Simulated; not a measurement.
## Single-point calculation of Rh

System: Rh (P-1, 2 atoms in the cell).
Method: DFT LDA, scalar-relativistic, plane waves, PAW, PAW set soft_1, no spin polarisation.

The structure derives from an entry of the Crystallography Open Database. Figures and captions count atoms from 1; the log counts them from 0 in places.

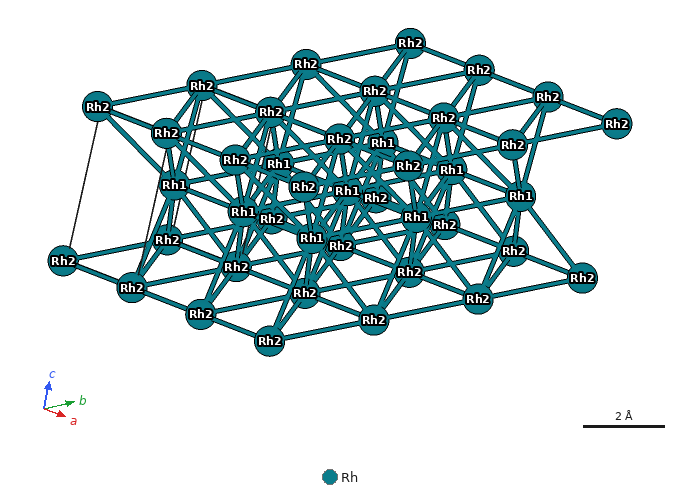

**Figure 1.** The structure as given in the input (ball-and-stick view of the cell of the calculation, repeated 3 × 3 × 1, seen at an oblique angle; atoms are numbered from 1 in the order of the input). An atom can appear more than once, as a periodic image. Near neighbours in the periodic cell (some may lie outside the picture): Rh has 12 Rh at 2.56 to 2.76 Å.

Summary

- outcome: converged
- space group (tolerance 0.01 Å): P-1 (2)
- electrons treated: 34
- free energy: −12557.3159 eV
- Fermi energy: 23.238 eV
- gap on the k-point mesh: none (metallic)
- pressure: 1.42 GPa
- largest force (length of the vector): 0.753 eV/Å
- hardware: 2 threads of Arm Neoverse V1, 24 GiB of memory available, shared host
- wall time: 1.8 min (CPU time 3.6 min)
- peak memory: 1.9 GiB

Notes

Warnings of the run: the PAW datasets were made with another functional.

The input
```yaml
crystal:
  lattice:
    - [0.0, -1.8770352621, -1.8770352621]
    - [-1.8770352621, 0.0, -1.8770352621]
    - [1.8770352621, 1.8770352621, -3.7540705242]
  atoms:
    - { symbol: Rh, position: [0.4980554661, 0.5371594565, 0.5000020379] }
    - { symbol: Rh, position: [0.0019445339, -0.0371594565, -2.0379e-06] }
basis:
  ecutwfc: 420
kpoints:
  mp_grid: { grid: [21, 21, 20] }
hamiltonian:
  xc: lda
  pseudopotentials: { kind: paw, paw: { folder: soft_1 } }
scf:
  occupations: { method: gaussian, width: 0.15 }
output:
  forces: true
  stress: true
  eigenvalues: true
  write_density: true
  write_potential: true
  elf: true
  volumetric_format: npy
```

Run as:
```bash
dft run input.yaml --threads 2 --pin off --max-ram 4096MiB --backend cpu --events-out ev --progress --plain --runs-dir out
```

Log
```
Warning: [file] the record states the generating functional pbe (its physics header spells it `PBE`), which answers neither for hamiltonian.xc's functional nor for the lda family's — results may be inconsistent (PPs are generated against a specific XC)
Engine: dft, aarch64-unknown-linux-gnu
Pseudopotentials: kind: paw
Pseudopotential: Rh, paw, valence charge 17, recommended cutoff 420 eV (normal), [file]
Functional definition: SPW92
  exchange = slater_x
  correlation = pw_c
Crystal: 2 atoms, lattice volume = 26.453 Å³
Basis set: ecut = 420 eV, 525 PW (Γ)
Bands: 21, of which v1, the nominal top of the filled ones, is band 17 counted from 1 (16 counted from 0)
Symmetry: 2 space group operations
Space group: P-1 (ITA 2), of the structure as read, at distance tolerance 3.0e-5 Å
k-points: 4411 of 8820
Non-local potential: Rh, projectors of the file, l = 0: 3, l = 1: 2, l = 2: 2, l = 3: 1
PAW form: soft (Blöchl's): semilocal exchange-correlation on the pseudo side does not see the compensation charge
PAW frozen core: Rh, regenerated for the run's functional, and the local potential with it (the file was generated under x = pbe(κ = 0.804, μ = 0.2195149727645171), c = pbe(β = 0.06672455060314922))
PAW one-centre angular grid: Rh, 590 points (default); XC on 64 Gauss nodes
Initial density: superposition of atomic densities (chi_scale 0.1, normalization cell)
Initial wavefunctions: pseudopotential atomic-orbital guess
Functional: x = slater, c = lda
SCF iter   1: F=—  HF=-12558.523267 eV  |F-HF|=—  |Δ(HF+E_count)|=         —  Δρ=1.23e-1  dr2=3.64e0  ethr=3.10e-3  ⟨swp⟩=4.2  Hψ=343646  notcnv=0
preconditioner: auto → none  [metal: Δε(μ)=0.001 eV  Ē_g=7.922 eV  σ=0.150 eV  W_gap=0.00  n_scr=8 (ndim 8)  ℏωp=30.6 eV  f_vac=0.000  D(μ)=2.25/eV (n_scr^D=28)  sad-step TF]
SCF iter   2: F=—  HF=-12557.620237 eV  |F-HF|=—  |Δ(HF+E_count)|=   9.03e-1  Δρ=6.34e-2  dr2=9.52e-1  ethr=3.10e-3  ⟨swp⟩=2.4  Hψ=180873  notcnv=0  defer=84
SCF iter   3: F=—  HF=-12557.315371 eV  |F-HF|=—  |Δ(HF+E_count)|=   3.05e-1  Δρ=3.88e-3  dr2=1.90e-3  ethr=2.80e-3  ⟨swp⟩=2.0  Hψ=148674  notcnv=0  defer=84
SCF iter   4: F=—  HF=-12557.315876 eV  |F-HF|=—  |Δ(HF+E_count)|=   5.05e-4  Δρ=3.37e-4  dr2=1.55e-5  ethr=5.58e-6  ⟨swp⟩=2.7  Hψ=215176  notcnv=0  defer=11
SCF iter   5: F=—  HF=-12557.315883 eV  |F-HF|=—  |Δ(HF+E_count)|=   6.41e-6  Δρ=1.29e-4  dr2=2.74e-6  ethr=4.56e-8  ⟨swp⟩=2.1  Hψ=167671  notcnv=0  defer=11
SCF iter   6: F=—  HF=-12557.315882 eV  |F-HF|=—  |Δ(HF+E_count)|=   8.91e-7  Δρ=2.57e-5  dr2=2.27e-7  ethr=8.06e-9  ⟨swp⟩=2.4  Hψ=150979  notcnv=0  defer=11
SCF iter   7: F=—  HF=-12557.315882 eV  |F-HF|=—  |Δ(HF+E_count)|=   1.14e-8  Δρ=1.84e-5  dr2=2.76e-7  ethr=2.94e-10  ⟨swp⟩=9.0  Hψ=636993  notcnv=0
SCF iter   8: F=-12557.315882 eV  HF=-12557.315882 eV  |F-HF|=8.60e-10  |Δ(HF+E_count)|=   7.37e-8  Δρ=2.18e-6  dr2=9.27e-10  ethr=2.94e-10  ⟨swp⟩=5.5  Hψ=538347  notcnv=0
SCF 1 converged in 8 iterations: F = -12557.315882 eV  dr2 = 9.27e-10
  greatest PAW one-centre occupation: 0.998 electrons in one spin orbital (limit 2), on the Rh atom at site 1 (counted from 0), in its partial waves of l = 0
```

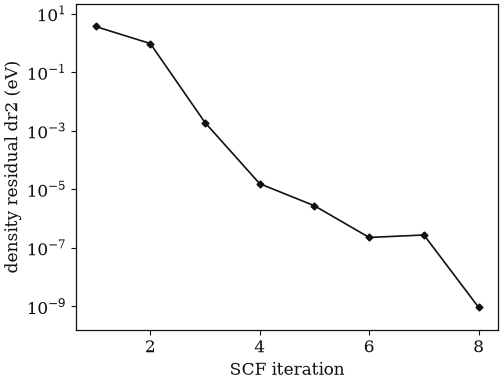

**Figure 2.** Convergence of the self-consistent field: density residual dr2 against the SCF iteration. The residual falls almost steadily, with no more than small rises.

```
SCF converged after 8 iterations
Free energy (F): -12557.315882 eV
Harris-Foulkes:  -12557.315882 eV  (|F-HF|=8.60e-10)
Internal energy: -12557.287143 eV  (E = F + TS)
E sigma→0 (E₀):  -12557.301513 eV
Entropy (-TS):   -0.028739 eV (-14.369 meV/atom)
Fermi energy:    23.238173 eV
--- Per-component energies (eV) ---
  E_band       = -145.950934
  E_kinetic    = 1078.316234
  E_local      = -2861.272148  (includes V_loc(G=0)·N_el)
  E_nonlocal   = 608.074469
  E_hartree    = 1060.764942
  E_xc         = -402.829031
  E_vxc        = -507.657687  (∫ρ·V_xc dr)
  E_paw        = -6960.774805  (= ΣΔE_a)
  E_vpaw       = -584.943725  (= ΣTr[D̂ρ^β])
  E_aug_tail   = 0.000001  (compensation charges beyond the density's cutoff)
  E_ewald      = -5080.811770
  E_core_change = 1.244964  (= ΣΔE_core)
  E_smearing   = -0.028739  (= −TS)
  E_closure    = 0.000000  (closes the sum)
  Σ components = -12557.315882   (vs F -12557.315882, Δ=0.00e0)
--- Forces (eV/Å), atoms counted from 1 ---
  atom   1  Rh     0.54295274    -0.03182489     0.52047934
  atom   2  Rh    -0.54295274     0.03182489    -0.52047934
  max |Σ_I F_I| component: 0.00e0 eV/Å
--- Stress (GPa, compression-positive) ---
        0.542048       1.237481       0.631606
        1.237481       2.951240      -1.440954
        0.631606      -1.440954       0.771313
  P = ⅓ Tr σ = 1.4215 GPa (14.215 kbar)
--- Band table (eV; the first three rows and the last of 4411) ---
  k-point 0: bands = ["-55.6366", "-55.4962", "-23.9755", "-23.2138", "-23.2005", "-23.1012", "-23.0955", "-23.0930", "14.8965", "16.7517", "19.8201", "19.8623", "19.9141", "19.9762", "20.0040", "22.1258", "22.1461", "23.6727", "23.7839", "23.8657", "32.2070"]
  k-point 1: bands = ["-55.6358", "-55.4971", "-23.9703", "-23.2133", "-23.2005", "-23.1017", "-23.1006", "-23.0935", "14.9229", "16.7571", "19.7964", "19.8636", "19.9145", "20.0035", "20.0203", "22.1180", "22.1368", "23.6591", "23.7561", "23.7731", "32.3328"]
  k-point 2: bands = ["-55.6332", "-55.4997", "-23.9548", "-23.2117", "-23.2009", "-23.1156", "-23.1032", "-23.0949", "15.0014", "16.7729", "19.7395", "19.8710", "19.9274", "20.0585", "20.0656", "22.0952", "22.1099", "23.4762", "23.6188", "23.7125", "32.6899"]
  k-point 4410: bands = ["-55.4788", "-55.4742", "-23.8035", "-23.7959", "-23.4910", "-23.4696", "-23.2842", "-23.2736", "17.5113", "17.5906", "18.3926", "18.6633", "20.1285", "20.3046", "21.8069", "22.0815", "23.8963", "23.9240", "27.7125", "27.8524", "33.3757"]
```

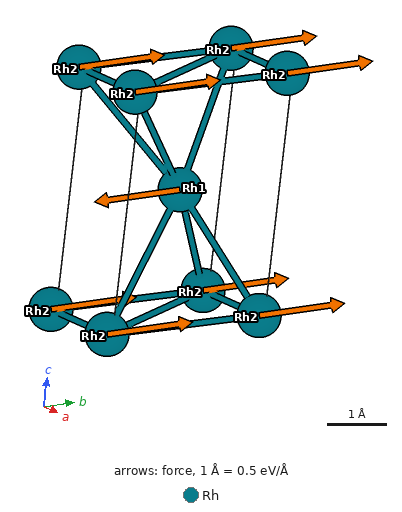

**Figure 3.** Forces on the atoms as orange arrows (ball-and-stick view of the cell of the calculation, seen slightly off an axis; atoms are numbered from 1 in the order of the input). The largest act on Rh1, Rh2 (0.75 eV/Å). The geometry is not a stationary point of this energy.

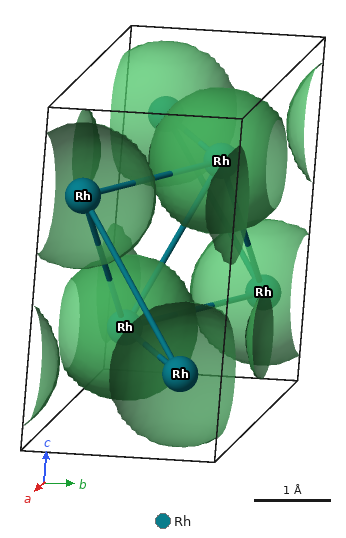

**Figure 4.** Isosurface of the valence electron density at 0.8 e/Å³ (green), seen slightly off an axis. Sticks mark near contacts. The outline is the cell set on symmetry axes. At this value the density breaks into separate islands; it holds about 80 % of the electrons treated as valence (semicore included). It is pinched off along the Rh–Rh (2.56 Å), Rh–Rh (2.65 Å) and Rh–Rh (2.75 Å) contacts. On the grid the lowest density along these lines, outside the cores, is 0.47 e/Å³ (Rh–Rh, 2.56 Å), 0.41 e/Å³ (Rh–Rh, 2.65 Å) and 0.34 e/Å³ (Rh–Rh, 2.75 Å). The fields are those of the smooth PAW valence density.

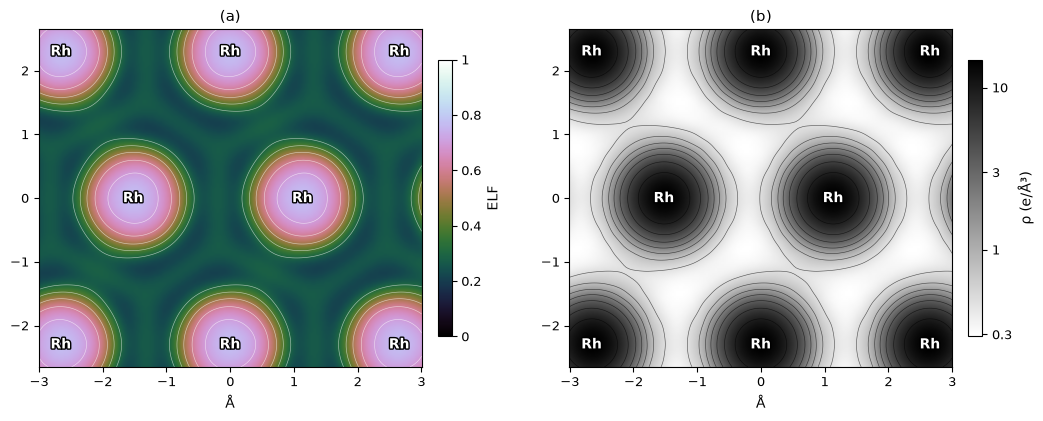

**Figure 5.** (a) electron localisation function; (b) valence charge density (pseudo) on the (100) plane of the conventional cell. Rh–Rh (2.56 Å): ρ is about 0.47 e/Å³ halfway; the ELF is about 0.30 at the midpoint (no shared electron pair). Rh–Rh (2.65 Å): the density is about 0.4 e/Å³ at the midpoint; the ELF is about 0.25 at the midpoint (no shared electron pair). Rh–Rh (2.75 Å): ρ is about 0.34 e/Å³ halfway; the ELF is about 0.25 at the midpoint; no localised pair between them. Away from the nuclei the density in this plane falls to 0.29 e/Å³ at its lowest. The strong features right at Rh lie inside the PAW spheres (semicore, d or f shells) and say nothing about bonding.
